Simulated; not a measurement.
Single-point calculation of WSi2

The run: single-point calculation of WSi2 (I4/mmm, 3 atoms in the cell). Method and program: DFT, PBE, plane waves, PAW, no spin polarisation.

The structure derives from an entry of the Crystallography Open Database. Figures and captions count atoms from 1; the log counts them from 0 in places.

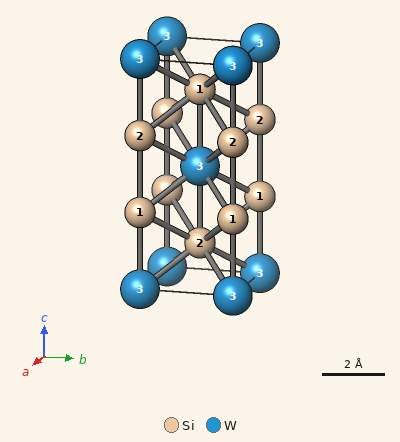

The input geometry (ball-and-stick view of the cell 2 times as large as that of the calculation, set on its symmetry axes, seen slightly off an axis; atoms are numbered from 1 in the order of the input). Near neighbours in the crystal (not all of them lie inside the picture): Si has 5 Si at 2.55 to 2.56 Å and 5 W at 2.55 Å; W has 10 Si at 2.55 Å.

The input:
```yaml
crystal:
  lattice:
    - [-1.5611752503, 1.5611752503, 3.8306729041]
    - [1.5611752503, -1.5611752503, 3.8306729041]
    - [1.5611752503, 1.5611752503, -3.8306729041]
  atoms:
    - { symbol: Si, position: [0.333152025, 0.333152025, 0.0] }
    - { symbol: Si, position: [0.666847975, 0.666847975, 0.0] }
    - { symbol: W, position: [0.0, 0.0, 0.0] }
basis:
  ecutwfc: 420
kpoints:
  mp_grid: { grid: [18, 18, 18] }
hamiltonian:
  xc: pbe
scf:
  occupations: { method: gaussian, width: 0.1 }
  n_extra_bands: 2
output:
  forces: true
  eigenvalues: true
  stress: true
```

Run as:
```bash
dft run input.yaml --threads 1 --pin off --max-ram 2560MiB --backend cpu --events-out ev --progress --plain --runs-dir out
```

The program's output:
```
basis.fft_grid_basis auto: the FFT boxes are laid along the combinations [[1, 0, 1], [0, 1, 1], [0, 0, 1]] of the cell's own vectors, 3.122, 3.122 and 4.421 Å long. The dense box has 24×24×30 points. Along the cell's own vectors, as sized, it would have 30×30×30, 1.56 times as many. Of the 16 symmetry operations that the crystal satisfies within crystal.symmetry.tolerance (time reversal apart; of a slab, those that keep its plane) the dense box along the cell's own vectors carries 16, and the one as laid loses 12 of those. basis.fft_grid_basis: typed keeps the cell's own vectors: state it where this run's energies or levels are differenced outside the engine with another run's, or held beside a run that keeps those vectors.
scf.n_extra_bands = 2 over 11 filled bands (N_el = 22.0): the run solves 13 bands
Engine: dft, x86_64-unknown-linux-gnu
Pseudopotentials: kind: paw
Pseudopotential: Si, paw, valence charge 4, recommended cutoff 420 eV (normal), Si.paw
Pseudopotential: W, paw, valence charge 14, recommended cutoff 420 eV (normal), W.paw
Functional definition: PBE
  parameter kappa = 0.804
  parameter beta = 0.06672455060314922
  exchange = pbe_x(kappa = kappa, mu = beta*pi^2/3)
  correlation = pbe_c(beta = beta)
Crystal: 3 atoms, lattice volume = 37.346 Å³
Basis set: ecut = 420 eV, 761 PW (Γ), FFT grids on a1+a3, a2+a3, a3, exchange–correlation on 48×48×60 points (8 copies of the dense FFT grid, shifted against one another)
Bands: 13, of which v1, the nominal top of the filled ones, is band 11 counted from 1 (10 counted from 0)
Symmetry: 16 space group operations
Space group: I4/mmm (ITA 139), of the structure as read, at distance tolerance 3.3e-5 Å
k-points: 480 of 5832
Non-local potential: Si, projectors of the file, l = 0: 2, l = 1: 2, l = 2: 2
Non-local potential: W, projectors of the file, l = 0: 3, l = 1: 2, l = 2: 2, l = 3: 1
PAW form: soft (Blöchl's): semilocal exchange-correlation on the pseudo side does not see the compensation charge
PAW one-centre angular grid: Si, 110 points (default); XC on 64 Gauss nodes
PAW one-centre angular grid: W, 590 points (default); XC on 64 Gauss nodes
Initial density: superposition of atomic densities (neutral atoms: chi_scale 0, normalization atom), corrected by the library's trained network
Initial wavefunctions: pseudopotential atomic-orbital guess
Functional: x = pbe(κ = 0.804, μ = 0.2195149727645171), c = pbe(β = 0.06672455060314922)
SCF iter   1: F=—  HF=-11657.198827 eV  |F-HF|=—  |Δ(HF+E_count)|=         —  Δρ=3.97e-3  dr2=4.06e-3  ethr=1.77e-3  ⟨swp⟩=5.0  Hψ=36452  notcnv=0
preconditioner: auto → Kerker (q_TF=auto, 2.498 Å⁻¹)  [metal: Δε(μ)=0.035 eV  Ē_g=7.606 eV  σ=0.100 eV  W_gap=0.19  n_scr=10 (ndim 8)  ℏωp=22.7 eV  f_vac=0.000  D(μ)=0.22/eV (n_scr^D=0)]
SCF iter   2: F=—  HF=-11657.198579 eV  |F-HF|=—  |Δ(HF+E_count)|=   2.48e-4  Δρ=2.32e-3  dr2=1.56e-3  ethr=1.84e-5  ⟨swp⟩=1.0  Hψ=10084  notcnv=0
SCF iter   3: F=—  HF=-11657.198352 eV  |F-HF|=—  |Δ(HF+E_count)|=   2.27e-4  Δρ=2.03e-4  dr2=1.12e-5  ethr=7.08e-6  ⟨swp⟩=2.0  Hψ=9066  notcnv=0
SCF iter   4: F=—  HF=-11657.198350 eV  |F-HF|=—  |Δ(HF+E_count)|=   2.32e-6  Δρ=3.49e-5  dr2=2.88e-7  ethr=5.10e-8  ⟨swp⟩=2.0  Hψ=9448  notcnv=0
iter 5 did not close the SCF: its close was put off for the readings that it lacked (scf_convergence_deferred on its scf_iter line)
SCF iter   5: F=-11657.198350 eV  HF=-11657.198350 eV  |F-HF|=5.09e-11  |Δ(HF+E_count)|=   1.36e-8  Δρ=8.13e-6  dr2=1.37e-8  ethr=1.31e-9  ⟨swp⟩=2.5  Hψ=10711  notcnv=0
SCF iter   6: F=-11657.198350 eV  HF=-11657.198350 eV  |F-HF|=7.09e-10  |Δ(HF+E_count)|=   1.09e-9  Δρ=1.33e-6  dr2=9.69e-10  ethr=6.21e-11  ⟨swp⟩=1.1  Hψ=20067  notcnv=0
the search or the solves at the SCF's close seem to have found levels that the self-consistency loop had missed (the run counts 1). By its estimate they hold under 1e-12 electrons; where the run keeps them, the occupations were computed again with them
SCF 1 converged in 6 iterations: F = -11657.198350 eV  dr2 = 9.69e-10
  greatest PAW one-centre occupation: 0.999 electrons in one spin orbital (limit 2), on the W atom at site 2 (counted from 0), in its partial waves of l = 0
```

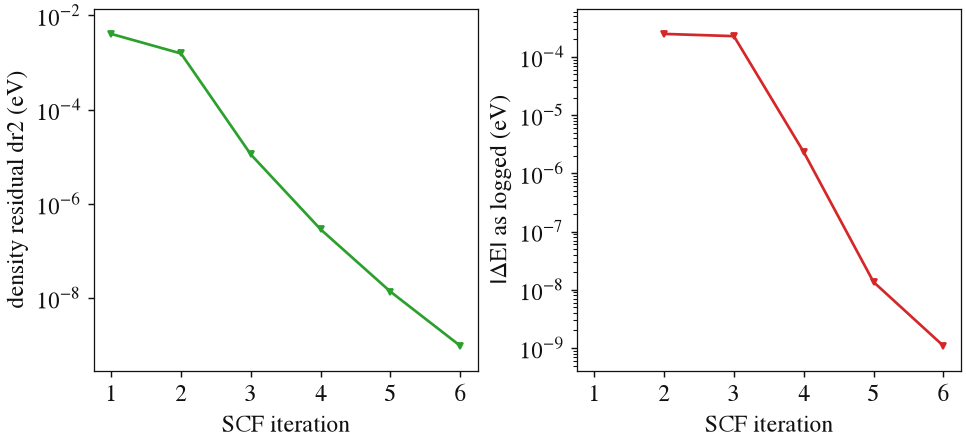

Convergence of the self-consistent field: density residual dr2 and size of the energy change against the SCF iteration. The residual falls at every step.

```
SCF converged after 6 iterations
Free energy (F): -11657.198350 eV
Harris-Foulkes:  -11657.198350 eV  (|F-HF|=7.09e-10)
Internal energy: -11657.197321 eV  (E = F + TS)
E sigma→0 (E₀):  -11657.197836 eV
Entropy (-TS):   -0.001029 eV (-0.343 meV/atom)
Fermi energy:    18.337695 eV
--- Per-component energies (eV) ---
  E_band       = -48.662871
  E_kinetic    = 550.007754
  E_local      = -892.098859  (includes V_loc(G=0)·N_el)
  E_nonlocal   = 52.013684
  E_hartree    = 357.803231
  E_xc         = -385.205150
  E_vxc        = -342.889373  (∫ρ·V_xc dr)
  E_paw        = -9589.058878  (= ΣΔE_a)
  E_vpaw       = -131.303476  (= ΣTr[D̂ρ^β])
  E_aug_tail   = -0.000049  (compensation charges beyond the density's cutoff)
  E_ewald      = -1750.659055
  E_smearing   = -0.001029  (= −TS)
  E_closure    = -0.000000  (closes the sum)
  Σ components = -11657.198350   (vs F -11657.198350, Δ=0.00e0)
--- Forces (eV/Å), atoms counted from 1 ---
  atom   1  Si     0.00000000    -0.00000000    -0.00025948
  atom   2  Si    -0.00000000    -0.00000000     0.00025948
  atom   3  W      0.00000000     0.00000000    -0.00000000
  max |Σ_I F_I| component: 9.71e-17 eV/Å
--- Stress (GPa, compression-positive) ---
       24.991908       0.000000      -0.000000
        0.000000      24.991908       0.000000
        0.000000       0.000000      25.011220
  P = ⅓ Tr σ = 24.9983 GPa (249.983 kbar)
--- Band table (eV; the first three rows and the last of 480) ---
  k-point 0: bands = ["-55.2842", "-19.6831", "-19.5898", "-19.5898", "3.5493", "10.9545", "14.5928", "14.6187", "15.2499", "15.2499", "19.0852", "20.9055", "21.5958"]
  k-point 1: bands = ["-55.2835", "-19.6813", "-19.5989", "-19.5976", "3.6577", "11.0560", "14.1437", "14.6529", "14.9472", "15.7085", "18.5286", "21.2861", "21.4421"]
  k-point 2: bands = ["-55.2815", "-19.6760", "-19.6247", "-19.6203", "3.9776", "11.3439", "13.5610", "14.2423", "14.7576", "16.2548", "17.3341", "21.2486", "22.0774"]
  k-point 479: bands = ["-55.2840", "-19.7094", "-19.5914", "-19.5914", "5.9420", "6.8406", "14.0342", "15.4574", "17.5062", "17.5062", "17.7713", "17.7713", "19.2925"]
```

Summary:

- outcome: converged
- space group (tolerance 0.01 Å): I4/mmm (139)
- electrons treated: 22
- free energy: −11657.1983 eV
- Fermi energy: 18.338 eV
- gap on the k-point mesh: none (metallic)
- pressure: 25.00 GPa
- largest force (length of the vector): under 0.001 eV/Å
- hardware: 1 thread of Intel Xeon (Granite Rapids), 32 GiB of memory available, shared host
- wall time: 10 s
- peak memory: 0.55 GiB

Remarks:

Settings chosen away from the usual ones: scf.n_extra_bands set to 2. Spin–orbit coupling is left out, which matters for W. The cell is under a pressure of 25 GPa at this level, so it is not at its equilibrium volume.
